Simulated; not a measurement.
# AlH3+ (doublet): the correlation ladder at distance Al1–H3 = 2.513 Å, cc-pVTZ

Aim: climb from Hartree-Fock through coupled cluster and multireference methods for AlH3+ (doublet) at one geometry and basis, and see what each rung misses.

Computed with an electronic-structure code, Gaussian basis. Level: cc-pVTZ, core rule «outside noble gas», up to 5 orbitals frozen.

To be run: UHF; CCSD(T) on ROHF; CCSD(T) on UHF; BCCD(T) on ROHF; CCSDT(Q) on ROHF; CCSDT(Q) on UHF; CASSCF and MRCISD+Q, 3 electrons in 3 orbitals; CASSCF and NEVPT2, 3 electrons in 3 orbitals; Full CI.

20 further runs of the same task are left out: 20 for a known fault of the program.

## 1. The geometry

The geometry derives from a PBE0/def2-TZVP stationary point (not a proven minimum). One bond is set to the value named and the two fragments are kept rigid.

4 atoms, charge 1, spin multiplicity 2.

Atoms are counted from 1 here; the program's logs count them from 0.

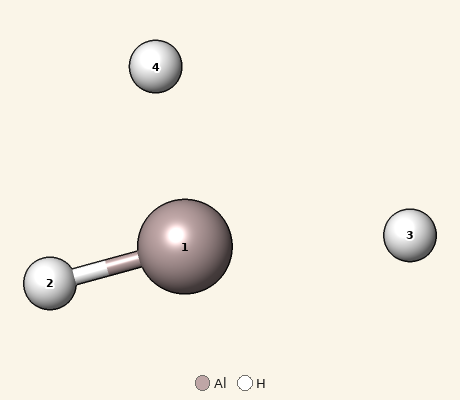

The geometry (aluminium light grey, hydrogen white); atoms are numbered from 1 in the order of the file.

In the tables R marks a restricted open-shell determinant and U an unrestricted one; 'pair' is the active space of 3 electrons in 3 orbitals; energies count from the table's Hartree-Fock row.

## 2. UHF

in.yaml

```yaml
crystal:
  periodic: [false, false, false]
  atoms:
    - {symbol: Al, position_ang: [0.000000, 0.053676, -0.031812]}
    - {symbol: H, position_ang: [0.000000, 0.222718, -1.583010]}
    - {symbol: H, position_ang: [0.000000, 0.325921, 2.466398]}
    - {symbol: H, position_ang: [0.000000, -1.985496, -0.031812]}
basis:
  gaussian: {orbitals: cc-pVTZ}
total_charge: 1
magnetization: {spin_polarized: true, initial_magnetization: 1}
hamiltonian: {xc: hf}
output: {orbitals: {seedname: orbitals}}
```

Started as:

```bash
dft run in.yaml --threads 1 --pin off --events-out ev --progress --plain --max-ram 4096MiB --backend cpu
```

Log:

```text
Functional definition: HF
  name "HF"
  cite "Fock, Z. Phys. 61, 126 (1930) doi:10.1007/BF01340294"
  parent pbe
  exchange = exact_x
  correlation = 0
522 factors; their error is unknown
mean field evaluation 1: about -6616.3846 eV, gradient 8.0e0 eV
mean field evaluation 2: about -6617.4643 eV, gradient 3.5e0 eV
mean field evaluation 4: about -6618.1151 eV, gradient 1.6e0 eV
mean field evaluation 8: about -6618.3322 eV, gradient 2.5e-1 eV
mean field evaluation 16: about -6616.4761 eV, gradient 8.0e0 eV
mean field evaluation 32: about -6617.7857 eV, gradient 2.9e0 eV
mean field -6618.42826360 eV, -243.2227525556 hartree, gradient 1.5e-5 eV, S^2 1.298317; 2 other end points of the search recorded, 0 dependent functions left out
reference -6618.42826360 eV, -243.2227525556 hartree; 8, 7 occupied and 68, 69 virtual orbitals, 522 factors
Total energy: -6618.42826360 eV, -243.2227525556 hartree
```

Run time: 0.57 s. Hardware: 1 thread of AMD EPYC 7R13, shared host.

From the report: ⟨S²⟩ of the determinant 1.298 (pure doublet: 0.75). The determinant is far from a pure spin state, so its energy mixes those of several spin states (harmless only where they are near-degenerate, as at dissociation).

## 3. CCSD(T) on ROHF

Changes to in.yaml since step 2:

```diff
@@ -10,4 +10,3 @@
 total_charge: 1
-magnetization: {spin_polarized: true, initial_magnetization: 1}
-hamiltonian: {xc: hf}
-output: {orbitals: {seedname: orbitals}}
+magnetization: {spin_polarized: false, initial_magnetization: 1}
+correlation: {method: ccsd_t, electrons: outside_noble_gas}
```

Launched as before.

Log, cut to the lines that bear on the results:

```text
Functional definition: HF
  name "HF"
  cite "Fock, Z. Phys. 61, 126 (1930) doi:10.1007/BF01340294"
  parent pbe
[...]
436 factors; integrals over basis functions are off by at most 1.3e-3 eV
[...]
mean field -6617.68985256 eV, -243.1956164504 hartree, gradient 1.9e-6 eV, S^2 0.750000; 6 other end points of the search recorded, 0 dependent functions left out
[...]
determinant -6617.68985256 eV, -243.1956164504 hartree, with singles and doubles -6620.49240692 eV, -243.2986084233 hartree
determinant -6617.52234391 eV, -243.1894606210 hartree, with singles and doubles -6620.52296485 eV, -243.2997314065 hartree
determinant -6617.14001489 eV, -243.1754102887 hartree, with singles and doubles -6620.62776645 eV, -243.3035827945 hartree
determinant -6615.46566217 eV, -243.1138789609 hartree, with singles and doubles -6619.20716740 eV, -243.2513767422 hartree
[...]
determinant -6616.88439753 eV, -243.1660165239 hartree, with singles and doubles -6620.52655743 eV, -243.2998634316 hartree
determinant -6616.88439753 eV, -243.1660165239 hartree, with singles and doubles -6620.52753107 eV, -243.2998992120 hartree
unrestricted determinant -6618.42842511 eV, -243.2227584908 hartree, S^2 1.2983
5 core orbitals not correlated: weight in the atoms' cores, before any rotation towards them, 1.000 or more for the frozen orbitals, at most 0.000 for the correlated occupied ones
reference -6617.14001489 eV, -243.1754102887 hartree; 3, 2 occupied and 68, 69 virtual orbitals, 436 factors
second order -2.22647530 eV of doubles, -0.26707889 eV of singles
cycle   1  -2.88288106 eV  change   -5.5e-1 eV  update   9.3e-2
[...]
cycle  19  -3.37797106 eV  change    3.7e-6 eV  update   3.8e-6
perturbative correction -0.09435776 eV, -0.0034675837 hartree
WARN: these amplitudes may be one of several solutions (largest doubles amplitude 0.19, level shift 1.45 eV)
Total energy: -6620.61234372 eV, -243.3030160194 hartree
```

It took 12 s on 1 thread of AMD EPYC 7R13, shared host; peak memory 0.29 GiB.

From the report: correlation -3.4723 eV; T1 0.070; largest double amplitude 0.19. The report flags that the cluster equations may have other roots.

## 4. CCSD(T) on UHF

Changes to in.yaml since step 3:

```diff
@@ -10,3 +10,3 @@
 total_charge: 1
-magnetization: {spin_polarized: false, initial_magnetization: 1}
+magnetization: {spin_polarized: true, initial_magnetization: 1}
 correlation: {method: ccsd_t, electrons: outside_noble_gas}
```

Same command.

Log, cut to the lines that bear on the results:

```text
Functional definition: HF
  name "HF"
  cite "Fock, Z. Phys. 61, 126 (1930) doi:10.1007/BF01340294"
  parent pbe
[...]
436 factors; integrals over basis functions are off by at most 1.3e-3 eV
[...]
mean field -6618.42842511 eV, -243.2227584908 hartree, gradient 1.6e-6 eV, S^2 1.298318; 10 other end points of the search recorded, 0 dependent functions left out
determinant -6618.42842511 eV, -243.2227584908 hartree, with singles and doubles -6620.55538192 eV, -243.3009227120 hartree
determinant -6618.02815889 eV, -243.2080489785 hartree, with singles and doubles -6620.20620473 eV, -243.2880906870 hartree
determinant -6617.75081350 eV, -243.1978567236 hartree, with singles and doubles -6620.13518665 eV, -243.2854808207 hartree
determinant -6616.55925341 eV, -243.1540676979 hartree, with singles and doubles -6619.06771072 eV, -243.2462518037 hartree
[...]
determinant -6617.75081350 eV, -243.1978567236 hartree, with singles and doubles -6620.40267736 eV, -243.2953109229 hartree
determinant -6617.64849781 eV, -243.1940966914 hartree, with singles and doubles -6620.43969665 eV, -243.2966713568 hartree
determinant -6617.53834356 eV, -243.1900485972 hartree, with singles and doubles -6620.51041043 eV, -243.2992700401 hartree
5 core orbitals not correlated: weight in the atoms' cores, before any rotation towards them, 1.000 or more for the frozen orbitals, at most 0.000 for the correlated occupied ones
reference -6618.42842511 eV, -243.2227584908 hartree; 3, 2 occupied and 68, 69 virtual orbitals, 436 factors
second order -1.31698132 eV of doubles, -0.00000000 eV of singles
cycle   1  -2.11098782 eV  change    8.0e-7 eV  update   3.3e-6
[...]
cycle   5  -2.11097945 eV  change    1.5e-6 eV  update   6.2e-7
perturbative correction -0.06080271 eV, -0.0022344583 hartree
Total energy: -6620.60020726 eV, -243.3025700128 hartree
```

Run time: 9 s. Hardware: 1 thread of AMD EPYC 7R13, shared host; peak memory 0.29 GiB.

From the report: ⟨S²⟩ of the determinant 1.298 (pure doublet: 0.75); correlation -2.1718 eV; T1 0.089; largest double amplitude 0.15. The determinant is far from a pure spin state, so its energy mixes those of several spin states (harmless only where they are near-degenerate, as at dissociation).

## 5. BCCD(T) on ROHF

Changes to in.yaml since step 4:

```diff
@@ -10,3 +10,3 @@
 total_charge: 1
-magnetization: {spin_polarized: true, initial_magnetization: 1}
-correlation: {method: ccsd_t, electrons: outside_noble_gas}
+magnetization: {spin_polarized: false, initial_magnetization: 1}
+correlation: {method: bccd_t, electrons: outside_noble_gas}
```

The command is unchanged.

Log, cut to the lines that bear on the results:

```text
Functional definition: HF
  name "HF"
  cite "Fock, Z. Phys. 61, 126 (1930) doi:10.1007/BF01340294"
  parent pbe
[...]
436 factors; integrals over basis functions are off by at most 1.3e-3 eV
[...]
mean field -6617.68985256 eV, -243.1956164504 hartree, gradient 1.9e-6 eV, S^2 0.750000; 6 other end points of the search recorded, 0 dependent functions left out
[...]
determinant -6617.68985256 eV, -243.1956164504 hartree, with singles and doubles -6620.49240692 eV, -243.2986084233 hartree
determinant -6617.52234391 eV, -243.1894606210 hartree, with singles and doubles -6620.52296485 eV, -243.2997314065 hartree
determinant -6617.14001489 eV, -243.1754102887 hartree, with singles and doubles -6620.62776645 eV, -243.3035827945 hartree
determinant -6615.46566217 eV, -243.1138789609 hartree, with singles and doubles -6619.20716740 eV, -243.2513767422 hartree
[...]
determinant -6616.88439753 eV, -243.1660165239 hartree, with singles and doubles -6620.52655743 eV, -243.2998634316 hartree
determinant -6616.88439753 eV, -243.1660165239 hartree, with singles and doubles -6620.52753107 eV, -243.2998992120 hartree
unrestricted determinant -6618.42842511 eV, -243.2227584908 hartree, S^2 1.2983
5 core orbitals not correlated: weight in the atoms' cores, before any rotation towards them, 1.000 or more for the frozen orbitals, at most 0.000 for the correlated occupied ones
reference -6617.14001489 eV, -243.1754102887 hartree; 3, 2 occupied and 68, 69 virtual orbitals, 436 factors
second order -2.22647530 eV of doubles, -0.26707889 eV of singles
cycle   1  -3.41351157 eV  change   -3.6e-2 eV  update   1.7e-2
[...]
cycle  20  -3.39401238 eV  change   -4.3e-6 eV  update   3.0e-6
perturbative correction -0.07216385 eV, -0.0026519724 hartree
WARN: these amplitudes may be one of several solutions (largest doubles amplitude 0.17, level shift 1.45 eV)
Total energy: -6620.60619111 eV, -243.3027899154 hartree
```

It took 13 s on 1 thread of AMD EPYC 7R13, shared host; peak memory 0.31 GiB.

From the report: correlation -3.4662 eV; largest double amplitude 0.17. The report flags that the cluster equations may have other roots.

## 6. CCSDT(Q) on ROHF

Changes to in.yaml since step 5:

```diff
@@ -11,2 +11,2 @@
 magnetization: {spin_polarized: false, initial_magnetization: 1}
-correlation: {method: bccd_t, electrons: outside_noble_gas}
+correlation: {method: ccsdt_q, electrons: outside_noble_gas}
```

Started as:

```bash
dft run in.yaml --threads 2 --pin off --events-out ev --progress --plain --max-ram 24576MiB --backend cuda --devices 0, --max-vram 18GiB
```

Log, cut to the lines that bear on the results:

```text
Functional definition: HF
  name "HF"
  cite "Fock, Z. Phys. 61, 126 (1930) doi:10.1007/BF01340294"
  parent pbe
[...]
905 factors; integrals over basis functions are off by at most 2.1e-7 eV
[...]
mean field -6617.68985502 eV, -243.1956165405 hartree, gradient 1.3e-6 eV, S^2 0.750000; 6 other end points of the search recorded, 0 dependent functions left out
[...]
determinant -6617.68985502 eV, -243.1956165405 hartree, with singles and doubles -6620.49242012 eV, -243.2986089084 hartree
determinant -6617.52234621 eV, -243.1894607054 hartree, with singles and doubles -6620.52298601 eV, -243.2997321840 hartree
determinant -6617.14001750 eV, -243.1754103844 hartree, with singles and doubles -6620.62778050 eV, -243.3035833108 hartree
determinant -6615.46566354 eV, -243.1138790114 hartree, with singles and doubles -6619.20716143 eV, -243.2513765226 hartree
[...]
determinant -6616.88440020 eV, -243.1660166219 hartree, with singles and doubles -6620.52655376 eV, -243.2998632967 hartree
determinant -6616.88440020 eV, -243.1660166219 hartree, with singles and doubles -6620.52752793 eV, -243.2998990968 hartree
unrestricted determinant -6618.42842821 eV, -243.2227586047 hartree, S^2 1.2983
5 core orbitals not correlated: weight in the atoms' cores, before any rotation towards them, 1.000 or more for the frozen orbitals, at most 0.000 for the correlated occupied ones
reference -6617.14001750 eV, -243.1754103844 hartree; 3, 2 occupied and 68, 69 virtual orbitals, 905 factors
second order -2.22649334 eV of doubles, -0.26707882 eV of singles
cycle   1  -2.88287344 eV  change   -5.5e-1 eV  update   9.5e-2
[...]
cycle  24  -3.50103964 eV  change    4.7e-7 eV  update   4.9e-7
perturbative correction -0.00253697 eV, -0.0000932320 hartree
WARN: these amplitudes may be one of several solutions (largest doubles amplitude 0.22, level shift 1.45 eV)
Total energy: -6620.64359411 eV, -243.3041644501 hartree
```

Wall time 26 s (1 × H100 (card shared with other runs) with 2 threads of AMD EPYC 7R13, shared host); peak host memory 0.88 GiB.

From the report: correlation -3.5036 eV; T1 0.067; largest double amplitude 0.22. The report flags that the cluster equations may have other roots.

(Part 1 of 2 ends here.)
